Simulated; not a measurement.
**SrO (Fm-3m): Mg_i (void), q = +2**

Aim: the structure, spin and electronic states of Mg_i (void) in SrO (Fm-3m) with charge +2. The model is a cell of 54 host atoms with 1 Mg put in.

Program: an electronic-structure code. Level of theory: plane-wave PAW DFT, r2SCAN; relaxation and single points of a defect supercell at fixed charge in a uniform background. Results are calculated unless marked as measured.

## (1) Starting point

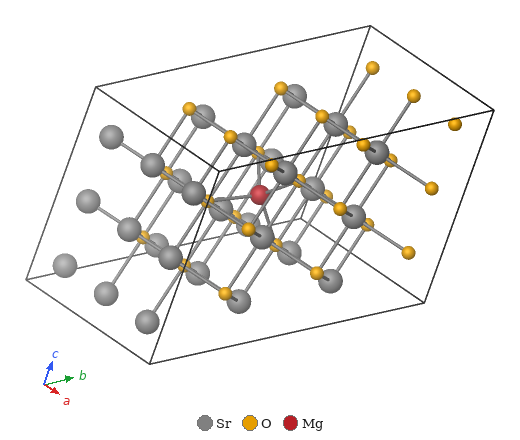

Start, viewed slightly off an axis; strontium grey, oxygen orange, magnesium red. Bonds to atoms that aren't drawn are left out.

The cell holds 55 atoms: 27 Sr, 27 O and 1 Mg. Cell: a = 10.947 Å, b = 10.947 Å, c = 10.947 Å, α = 60.0°, β = 60.0°, γ = 60.0°. It derives from SrO (space group Fm-3m). Nearest the centre at fractional (0.250, 0.250, 0.917): Mg55 at 0.00 Å, O26 at 2.23 Å, Sr1 at 2.23 Å, Sr11 at 2.23 Å, O20 at 2.23 Å, Sr23 at 2.23 Å, O8 at 2.23 Å, O30 at 2.23 Å. The cell carries charge +2.

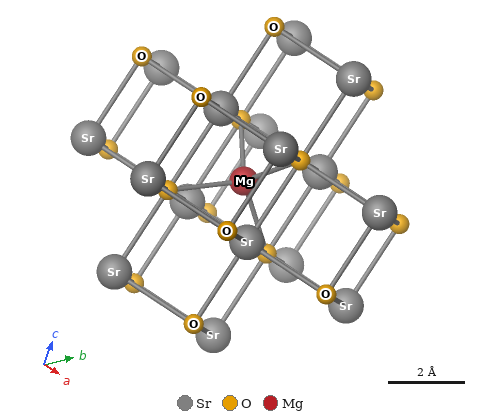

The atoms within 5 Å of the centre.

Coordinates:

```xyz
55
Lattice="0.0000 7.7404 7.7404 7.7404 0.0000 7.7404 7.7404 7.7404 0.0000" Properties=species:S:1:pos:R:3 pbc="T T T"
Sr    2.5801    2.5801    2.5801
O     0.0000    0.0000    0.0000
Sr    5.1603    5.1603    2.5801
O     2.5801    2.5801    0.0000
Sr    7.7404    7.7404    2.5801
O     5.1603    5.1603    0.0000
Sr    5.1603    2.5801    5.1603
O     2.5801    0.0000    2.5801
Sr    7.7404    5.1603    5.1603
O     5.1603    2.5801    2.5801
Sr   10.3205    7.7404    5.1603
O     7.7404    5.1603    2.5801
Sr    7.7404    2.5801    7.7404
O     5.1603    0.0000    5.1603
Sr   10.3205    5.1603    7.7404
O     7.7404    2.5801    5.1603
Sr   12.9007    7.7404    7.7404
O    10.3205    5.1603    5.1603
Sr    2.5801    5.1603    5.1603
O     0.0000    2.5801    2.5801
Sr    5.1603    7.7404    5.1603
O     2.5801    5.1603    2.5801
Sr    7.7404   10.3205    5.1603
O     5.1603    7.7404    2.5801
Sr    5.1603    5.1603    7.7404
O     2.5801    2.5801    5.1603
Sr    7.7404    7.7404    7.7404
O     5.1603    5.1603    5.1603
Sr   10.3205   10.3205    7.7404
O     7.7404    7.7404    5.1603
Sr    7.7404    5.1603   10.3205
O     5.1603    2.5801    7.7404
Sr   10.3205    7.7404   10.3205
O     7.7404    5.1603    7.7404
Sr   12.9007   10.3205   10.3205
O    10.3205    7.7404    7.7404
Sr    2.5801    7.7404    7.7404
O     0.0000    5.1603    5.1603
Sr    5.1603   10.3205    7.7404
O     2.5801    7.7404    5.1603
Sr    7.7404   12.9007    7.7404
O     5.1603   10.3205    5.1603
Sr    5.1603    7.7404   10.3205
O     2.5801    5.1603    7.7404
Sr    7.7404   10.3205   10.3205
O     5.1603    7.7404    7.7404
Sr   10.3205   12.9007   10.3205
O     7.7404   10.3205    7.7404
Sr    7.7404    7.7404   12.9007
O     5.1603    5.1603   10.3205
Sr   10.3205   10.3205   12.9007
O     7.7404    7.7404   10.3205
Sr   12.9007   12.9007   12.9007
O    10.3205   10.3205   10.3205
Mg    9.0305    9.0305    3.8702
```

The host's dielectric constants go in as inputs: 3.86 for the electrons alone, 21.43 with the ions, computed on the host (DFPT, PBEsol, on the r2SCAN cell), and a cell off the functional's own equilibrium shifts the ionic part.

The cell's shortest repeat is 10.9 Å.

## (2) Relaxation, r2SCAN

Random displacements of about 0.05 Å break the site symmetry at the start, so that the relaxation can reach a distorted minimum if there is one. Forces are taken at one point at (¼, ¼, ¼). The cell holds 2 electrons fewer than the neutral one, with a uniform background that keeps it neutral on the whole.

qp2.relax/input.yaml

```yaml
crystal:
  lattice:
    - [0.0, 2.58013597, 2.58013597]
    - [2.58013597, 0.0, 2.58013597]
    - [2.58013597, 2.58013597, 0.0]
  atoms:
    - { symbol: Sr, position: [0.5, 0.5, 0.5] }
    - { symbol: O, position: [0.0, 0.0, 0.0] }
  supercell: [3, 3, 3]
  defects: [{ interstitial: { symbol: Mg, position: [0.25, 0.25, 0.916667] } }]
total_charge: 2
basis:
  ecutwfc: 500
  xc_grid: 2
hamiltonian:
  xc: r2scan
  pseudopotentials: { kind: paw, paw: { folder: soft_1 } }
kpoints:
  mp_grid: { grid: [1, 1, 1], shift: [0.25, 0.25, 0.25] }
scf:
  occupations: { method: fixed }
  max_iter: 100
output:
  forces: true
  charged_corrections: { epsilon: 3.86, static_epsilon: 21.43 }
relax:
  f_tol: 0.02
  max_steps: 80
  random_displacement: { amplitude: 0.05, seed: 6060 }
checkpoint:
  write: "../qp2.relax.run"
  compress: false
  write_wavefunctions: true
  write_every: 100000
```

The run is started by

```bash
> dft run input.yaml --threads 4 --pin off --max-ram 15073MiB --backend cpu --events-out ev --progress --plain --runs-dir out
```

Numbers of over 12 decimals in the logs are rounded to 6 here.

The log of the run:

```text
[... repeated set-up lines and file paths are left out, and long positions are rounded to six places ...]
Engine: dft, aarch64-unknown-linux-gnu
Pseudopotentials: kind: paw
Pseudopotential: Sr, paw, valence charge 10, recommended cutoff 500 eV (meta_gga), soft_1/Sr.paw
Pseudopotential: O, paw, valence charge 6, recommended cutoff 500 eV (meta_gga), soft_1/O.paw
Pseudopotential: Mg, paw, valence charge 10, recommended cutoff 500 eV (meta_gga), soft_1/Mg.paw
Functional definition: r2SCAN
  parameter k0 = 0.174
  parameter k1 = 0.065
  parameter a1 = 4.9479
  exchange = r2scan_x(k0 = k0, k1 = k1, a1 = a1)
  correlation = r2scan_c
Crystal: 55 atoms, lattice volume = 927.516 Å³
Basis set: ecut = 500 eV, 23505 PW (Γ), exchange–correlation on 160×160×160 points (8 copies of the dense FFT grid, shifted against one another)
Bands: 275, of which v1, the nominal top of the filled ones, is band 220 counted from 1 (219 counted from 0)
Symmetry: 1 space group operations
k-points: 1
Non-local potential: Sr, projectors of the file, l = 0: 3, l = 1: 2, l = 2: 2
Non-local potential: O, projectors of the file, l = 0: 2, l = 1: 2, l = 2: 1
Non-local potential: Mg, projectors of the file, l = 0: 3, l = 1: 2, l = 2: 1
PAW form: soft (Blöchl's): semilocal exchange-correlation on the pseudo side does not see the compensation charge
PAW frozen core: Sr, regenerated for the run's functional (the file was generated under x = pbe(κ = 0.804, μ = 0.219515), c = pbe(β = 0.066725))
PAW frozen core: O, regenerated for the run's functional (the file was generated under x = pbe(κ = 0.804, μ = 0.219515), c = pbe(β = 0.066725))
PAW frozen core: Mg, regenerated for the run's functional (the file was generated under x = pbe(κ = 0.804, μ = 0.219515), c = pbe(β = 0.066725))
PAW one-centre angular grid: Sr, 302 points (default); XC on 160 Gauss nodes
PAW one-centre angular grid: O, 302 points (default); XC on 160 Gauss nodes
PAW one-centre angular grid: Mg, 302 points (default); XC on 224 Gauss nodes
Initial density: superposition of atomic densities (chi_scale 0.1, normalization cell, long waves kept (reshape's long-wave potential 0.15 eV rms))
Initial wavefunctions: pseudopotential atomic-orbital guess
Functional: x = r2scan, c = r2scan; τ floored in thin density (d = 2e-4 eV/Å³)
SCF iter   1: F=—  HF=-113369.223359 eV  |F-HF|=—  |Δ(HF+E_count)|=         —  Δρ=7.24e-2  dr2=4.09e1  dr2_τ=1.99e0  ethr=3.10e-3  ⟨swp⟩=11.0  Hψ=1418  notcnv=0  defer=52
preconditioner: auto → Resta (q_TF=auto, 2.409 Å⁻¹)  ε∞=3.2  [insulator: Δε(μ)=2.421 eV  Ē_g=15.969 eV  n_scr=228 (ndim 8)  ℏωp=23.7 eV  f_vac=0.000  ε∞_Penn≈3.2]
SCF iter   2: F=—  HF=-113368.007487 eV  |F-HF|=—  |Δ(HF+E_count)|=    1.22e0  Δρ=3.07e-2  dr2=1.09e1  dr2_τ=1.28e0  ethr=3.10e-3  ⟨swp⟩=3.0  Hψ=490  notcnv=0  defer=52
SCF iter   3: F=—  HF=-113367.788680 eV  |F-HF|=—  |Δ(HF+E_count)|=   2.19e-1  Δρ=1.63e-2  dr2=2.61e0  dr2_τ=1.59e-1  ethr=2.49e-3  ⟨swp⟩=2.0  Hψ=415  notcnv=0  defer=52
SCF iter   4: F=—  HF=-113368.509652 eV  |F-HF|=—  |Δ(HF+E_count)|=   7.21e-1  Δρ=5.00e-3  dr2=2.64e-1  dr2_τ=1.69e-2  ethr=5.93e-4  ⟨swp⟩=5.0  Hψ=441  notcnv=0  defer=53
SCF iter   5: F=—  HF=-113368.548912 eV  |F-HF|=—  |Δ(HF+E_count)|=   3.93e-2  Δρ=1.74e-3  dr2=2.50e-2  dr2_τ=2.37e-3  ethr=5.99e-5  ⟨swp⟩=6.0  Hψ=521  notcnv=0  defer=53
SCF iter   6: F=—  HF=-113368.546712 eV  |F-HF|=—  |Δ(HF+E_count)|=   2.20e-3  Δρ=4.91e-4  dr2=1.73e-3  dr2_τ=2.32e-4  ethr=5.67e-6  ⟨swp⟩=3.0  Hψ=416  notcnv=0  defer=53
SCF iter   7: F=—  HF=-113368.548988 eV  |F-HF|=—  |Δ(HF+E_count)|=   2.28e-3  Δρ=1.12e-4  dr2=7.66e-5  dr2_τ=1.16e-5  ethr=3.94e-7  ⟨swp⟩=2.0  Hψ=485  notcnv=0  defer=53
SCF iter   8: F=—  HF=-113368.549035 eV  |F-HF|=—  |Δ(HF+E_count)|=   4.74e-5  Δρ=5.74e-5  dr2=2.46e-5  dr2_τ=2.78e-6  ethr=2.27e-9  ⟨swp⟩=6.0  Hψ=1155  notcnv=0
SCF iter   9: F=-113368.549032 eV  HF=-113368.549032 eV  |F-HF|=1.10e-7  |Δ(HF+E_count)|=   3.04e-6  Δρ=1.10e-5  dr2=7.29e-7  dr2_τ=1.31e-7  ethr=2.27e-9  ⟨swp⟩=5.0  Hψ=981  notcnv=0
SCF 1 converged in 9 iterations: F = -113368.549032 eV  dr2 = 7.29e-7
  greatest PAW one-centre occupation: 1.000 electrons in one spin orbital (limit 2), on the Mg atom at site 54 (counted from 0), in its partial waves of l = 0
relax step   1: F+E_penalty+E_count = -113368.54903202 eV  Δ(F+E_penalty+E_count) = +0.000e0 eV  max|allowed force component| = 4.886e0 eV/Å  Δτ_max = 0.0000 Å  (9 SCF iters, dr2 threshold 1.00e-5 eV, accepted)
[... the SCF cycles and remarks between the steps are left out from here to the last step ...]
relax step   2: F+E_penalty+E_count = -113373.53949904 eV  Δ(F+E_penalty+E_count) = -4.990e0 eV  max|allowed force component| = 2.016e0 eV/Å  Δτ_max = 0.1949 Å  (6 SCF iters, dr2 threshold 1.00e-4 eV, accepted)
relax step   3: F+E_penalty+E_count = -113375.20417351 eV  Δ(F+E_penalty+E_count) = -1.665e0 eV  max|allowed force component| = 3.839e-1 eV/Å  Δτ_max = 0.1993 Å  (7 SCF iters, dr2 threshold 1.00e-4 eV, accepted)
relax step   4: F+E_penalty+E_count = -113375.35133876 eV  Δ(F+E_penalty+E_count) = -1.472e-1 eV  max|allowed force component| = 1.622e-2 eV/Å  Δτ_max = 0.0601 Å  (7 SCF iters, dr2 threshold 9.21e-6 eV, accepted)
iter 1 solved again at ethr=6.57e-10 eV; its pass at ethr=3.10e-3 eV (dr2=2.89e-6 eV) is discarded
SCF iter   1: F=—  HF=-113375.351340 eV  |F-HF|=—  |Δ(HF+E_count)|=         —  Δρ=1.96e-5  dr2=2.89e-6  dr2_τ=3.37e-7  ethr=6.57e-10  ⟨swp⟩=1.0  Hψ=694  notcnv=0  defer=52
SCF iter   2: F=—  HF=-113375.351340 eV  |F-HF|=—  |Δ(HF+E_count)|=   2.17e-7  Δρ=7.23e-6  dr2=3.88e-7  dr2_τ=1.01e-7  ethr=6.57e-10  ⟨swp⟩=2.0  Hψ=416  notcnv=0  defer=52
SCF iter   3: F=—  HF=-113375.351340 eV  |F-HF|=—  |Δ(HF+E_count)|=   4.43e-8  Δρ=3.67e-6  dr2=1.13e-7  dr2_τ=7.43e-9  ethr=2.27e-11  ⟨swp⟩=4.0  Hψ=935  notcnv=0
SCF iter   4: F=-113375.351340 eV  HF=-113375.351340 eV  |F-HF|=1.40e-9  |Δ(HF+E_count)|=   7.41e-8  Δρ=9.02e-7  dr2=7.91e-9  dr2_τ=6.64e-10  ethr=2.27e-11  ⟨swp⟩=4.0  Hψ=797  notcnv=0
SCF 5 converged in 4 iterations: F = -113375.351340 eV  dr2 = 7.91e-9
relax step   5: F+E_penalty+E_count = -113375.35134032 eV  Δ(F+E_penalty+E_count) = -1.556e-6 eV  max|allowed force component| = 1.624e-2 eV/Å  Δτ_max = 0.0000 Å  (4 SCF iters, accepted)
NSCF: frozen V_eff on 1 k-points
the band table was solved once a step of the walk had ended and its energy, with any forces and stress, was formed, with the checks that follow a solve (1452 applications of the Hamiltonian). They found nothing against the state; [...]
iter 1 solved again at ethr=1.82e-12 eV; its pass at ethr=3.10e-3 eV (dr2=8.01e-9 eV) is discarded
SCF iter   1: F=—  HF=-113375.351340 eV  |F-HF|=—  |Δ(HF+E_count)|=         —  Δρ=8.99e-7  dr2=7.86e-9  dr2_τ=6.55e-10  ethr=1.82e-12  ⟨swp⟩=2.0  Hψ=943  notcnv=0
SCF iter   2: F=-113375.351340 eV  HF=-113375.351340 eV  |F-HF|=4.66e-10  |Δ(HF+E_count)|=  4.66e-10  Δρ=4.38e-7  dr2=2.16e-9  dr2_τ=1.87e-10  ethr=1.79e-12  ⟨swp⟩=3.0  Hψ=580  notcnv=0
SCF 6 converged in 2 iterations: F = -113375.351340 eV  dr2 = 2.16e-9
NSCF: frozen V_eff on 1 k-points
the band table was solved once a step of the walk had ended and its energy, with any forces and stress, was formed, with the checks that follow a solve (973 applications of the Hamiltonian). They found nothing against the state; [...]
SCF converged after 2 iterations
Free energy (F): -113375.351340 eV
Harris-Foulkes:  -113375.351340 eV  (|F-HF|=4.66e-10)
Internal energy: -113375.351340 eV  (E = F + TS)
E sigma→0 (E₀):  -113375.351340 eV
Fermi energy:    7.628081 eV
--- Per-component energies (eV) ---
  E_band       = -2188.956060
  E_kinetic    = 11008.683574
  E_local      = -25914.675439  (includes V_loc(G=0)·N_el)
  E_nonlocal   = 7864.385551
  E_hartree    = 7161.333044
  E_xc         = -6440.958044
  E_vxc        = -7465.548285  (∫ρ·V_xc dr)
  E_paw        = -77962.692135  (= ΣΔE_a)
  E_vpaw       = -2432.696655  (= ΣTr[D̂ρ^β])
  E_aug_tail   = 0.007378  (compensation charges beyond the density's cutoff)
  E_vtau       = 428.221395  (kinetic-family band-sum trace: ∫τ·v_τ [+ j·A + Jᵃ·Aᵃ] dr)
  E_ewald      = -29086.603673
  E_core_change = -4.831596  (= ΣΔE_core)
  E_smearing   = -0.000000  (= −TS)
  E_closure    = -0.000000  (closes the sum)
  E_deformation_potential = 37.686650  (in the stress; not in F)
  Σ components = -113375.351340   (vs F -113375.351340, Δ=0.00e0)
--- Forces (eV/Å), atoms counted from 1 ---
  atom   1  Sr    -0.00655230    -0.01073927     0.00777560
  atom   2  O      0.00022927     0.00002816    -0.00582383
  [... 2 atoms left out ...]
  atom   5  Sr     0.00984894     0.00594019     0.00956635
  [... 2 atoms left out ...]
  atom   8  O      0.00216500     0.00083456    -0.00207988
  [... 1 atom left out ...]
  atom  10  O      0.00733446    -0.00075081    -0.00311760
  atom  11  Sr    -0.00717640     0.00666079    -0.01135239
  [... 8 atoms left out ...]
  atom  20  O     -0.00021766     0.00042615    -0.00412600
  [... 2 atoms left out ...]
  atom  23  Sr     0.01319620    -0.01005195    -0.00398368
  [... 2 atoms left out ...]
  atom  26  O     -0.00093882     0.00034586    -0.00050772
  [... 3 atoms left out ...]
  atom  30  O      0.00007196    -0.00000940     0.00296724
  [... 24 atoms left out ...]
  atom  55  Mg    -0.00312011     0.00581839    -0.00494271
  max |Σ_I F_I| component: 8.24e-3 eV/Å
--- Charged-cell corrections in eV (Makov–Payne, q = +2.000 e, ε = 21.430) ---
  F (periodic)     = -113375.351340  (uncorrected; the corrections below are reported, never added to it)
  E_corr1          = +0.398008  (monopole, q²α_M/2εL)
  F Makov-Payne    = -113374.953332  (F + E_corr1; no measured alignment; for a localised charge, not one spread in a band: unchecked)
  no potential alignment in this run, which stands beside a crystal: run the host's input off dft write-host-input, and read the two finished runs by dft place-levels (neither reads a slab, a wire or a sheet, whose cell leaves a vacuum)
--- Band table (eV) ---
  k-point 0: bands = ["-68.2185", "-33.3523", "-33.3515", "-33.3507", [... 267 left out ...] "15.7498", "15.8021", "15.8030", "16.0577"]
--- Relaxed structure (5 steps of the walk, 5 accepted, 0 SCFs on fresh bases) ---
  F+E_penalty+E_count = -113375.35134032 eV   max|allowed force component| = 1.624e-2 eV/Å
  atoms:
    - { symbol: Sr, position: [0.153274, 0.152531, 0.208815] }
    - { symbol: O, position: [-0.001887, -0.002427, 0.001959] }
    [... 2 atoms left out ...]
    - { symbol: Sr, position: [0.153120, 0.152319, 0.820581] }
    [... 2 atoms left out ...]
    - { symbol: O, position: [0.029366, 0.323491, -0.008959] }
    [... 1 atom left out ...]
    - { symbol: O, position: [-0.001722, 0.333981, 0.337352] }
    - { symbol: Sr, position: [0.153130, 0.541313, 0.820392] }
    [... 8 atoms left out ...]
    - { symbol: O, position: [0.324022, 0.029007, -0.008987] }
    [... 2 atoms left out ...]
    - { symbol: Sr, position: [0.541762, 0.152356, 0.820469] }
    [... 2 atoms left out ...]
    - { symbol: O, position: [0.323894, 0.323495, -0.008971] }
    [... 3 atoms left out ...]
    - { symbol: O, position: [0.323979, 0.323482, 0.696349] }
    [... 24 atoms left out ...]
    - { symbol: Mg, position: [0.250268, 0.249997, 0.917203] }
```

Elapsed: 2.1 min, on 4 threads of Arm Neoverse V1, shared host; peak memory 2.3 GiB.

Step by step:

```
step  energy less that of the first step (eV)  largest force component (eV/Å)
   1                                   0.0000                          4.8858
   2                                  -4.9905                          2.0163
   3                                  -6.6551                          0.3839
   4                                  -6.8023                          0.0162
   5                                  -6.8023                          0.0162
```

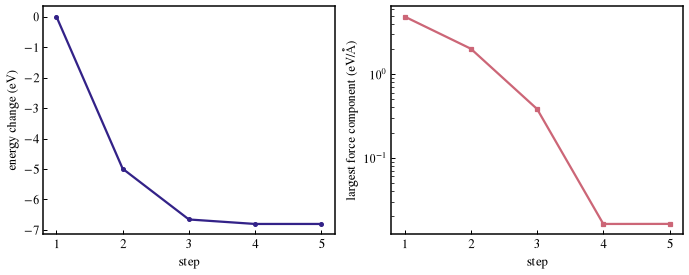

Energy and largest force along the relaxation.

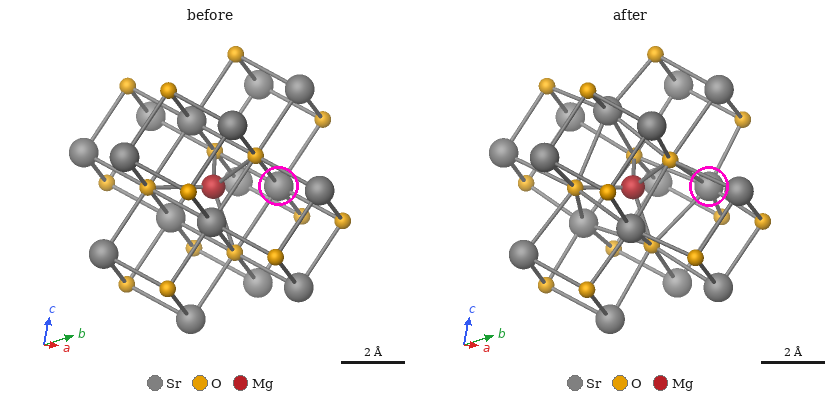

Before and after: the atoms that start within 5 Å of the centre. Sr11, which moves most, is ringed if it is among them.

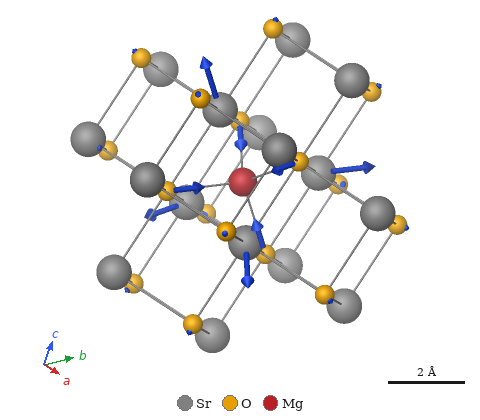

Displacements in the relaxation from the typed sites near the centre, exaggerated, the mean shift taken out; the longest in the cell stands for 0.37 Å.

The atoms that moved most (Å, from the sites as typed, ahead of the random displacement, the mean shift of all atoms taken out):

```
atom      dx      dy      dz  length
Sr11   0.215  -0.214   0.215   0.372
Sr23  -0.215   0.215   0.213   0.371
 Sr5  -0.214  -0.212  -0.216   0.371
 Sr1   0.212   0.214  -0.213   0.369
 O20   0.150  -0.151   0.153   0.262
  O8  -0.150   0.149   0.151   0.260
 O26  -0.150  -0.151  -0.149   0.260
 O30   0.149   0.148  -0.148   0.257
```

The largest force component ends at 0.0162 eV/Å, within the tolerance of 0.02 eV/Å. The energy fell by 6.80 eV, counted from the randomly displaced start.

Neighbours of Mg55 at the end:

```
atom  distance (Å)
 O30         1.974
  O8         1.974
 O26         1.975
 O20         1.975
Sr11         2.604
 Sr5         2.605
Sr23         2.605
 Sr1         2.606
```

[end of part 1 of 2]

[Logs are printed without paths, hosts, clocks, repeated set-up lines and the standing remarks that a program may print on its own settings, such as how far it seeks lower states.]

[Hosts, paths, dates, database ids (printed as entryN), source tags and the programs' standing remarks are cut or masked in the printed files.]

[A defect's name tells the site on which it was built; relaxed atoms can leave that site.]

[For some hosts the program warned that the k-mesh of the response run may be too coarse for force constants and the static dielectric constant; such warnings are not shown here.]
